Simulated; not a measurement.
# Real and imaginary parts of ε for AgI

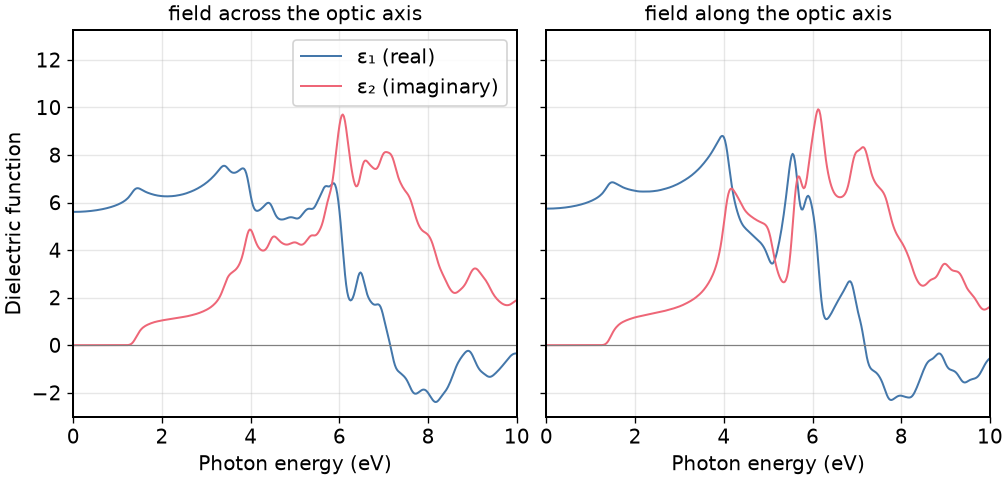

AgI (space group P6₃mc, No. 186); a = 4.590 Å and c = 7.520 Å. The response was computed with PBE, from independent transitions between the bands, on a mesh of 9 × 9 × 5 k-points with the bands interpolated in between, with Gaussian lines of 0.17 eV full width.

The curve of ε₁ starts from ε∞ = 5.61 with the field across the optic axis, which gives a refractive index of 2.37 for light well below the gap. ε₂ is largest at 6.1 eV, where it reaches 9.70, with further clear peaks at 4.0, 7.1 and 9.1 eV. ε₁ turns negative at 7.1 eV. With the field along the optic axis, ε₁ starts from 5.74 (an index of 2.40). ε₂ is largest at 6.1 eV, where it reaches 9.92, with further clear peaks at 4.2, 7.1 and 9.0 eV. ε₁ turns negative at 7.2 eV. The smallest vertical gap is 1.38 eV.

Excitons are missing, so measured absorption is stronger near its onset. Local fields are left out too. PBE as a rule gives too small a gap, while the missing spin–orbit coupling, sizeable for I, as a rule widens it.

The run (SCF, optical response and bands, PBE, AgI, 4 atoms, k-mesh 6×6×3, cutoff 420 eV, dense mesh 9×9×5) took 66 s on 4 threads of Arm Neoverse V2, shared host.
